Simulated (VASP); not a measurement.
# ZrO₂ seen along its three axes

ZrO₂ (space group P4₂/nmc, No. 137); a = 3.604 Å and c = 5.223 Å. Cell and atoms were relaxed with r²SCAN in VASP.

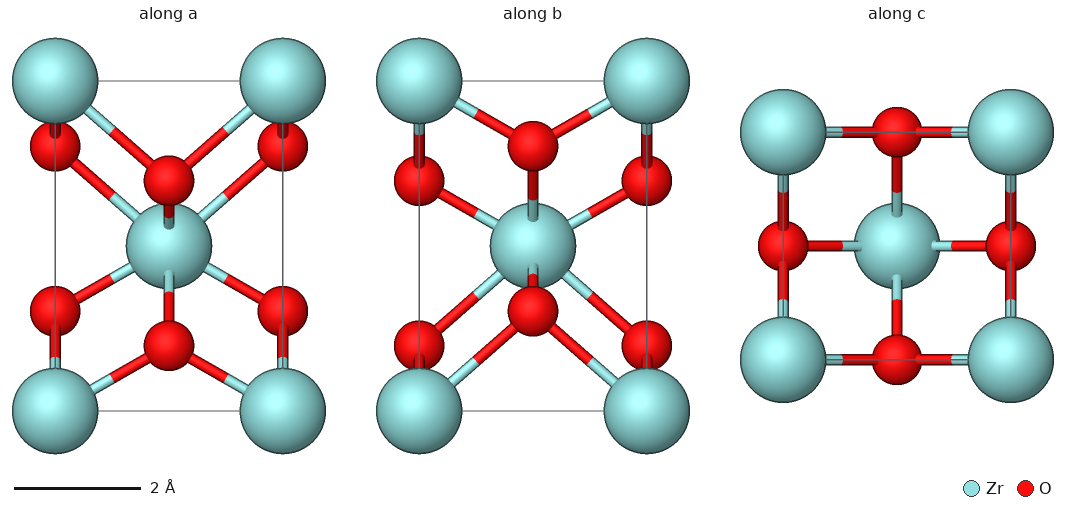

Down c the outline of the cell is a square, 3.60 Å on a side. The other two views show the cell's height c = 5.22 Å.

Atoms that lie behind one another merge in such a view: the 17 balls drawn show at 11 places down a, 11 places down b and 9 places down c.

Pure ZrO₂ takes this form only at high temperature.

Run time: 20 min on 4 MPI ranks of AMD EPYC 7R43 (Zen 3), shared host (VASP, relaxation (driven by ASE), r2SCAN, ZrO2, 6 atoms, k-mesh 7×7×5, cutoff 520 eV).
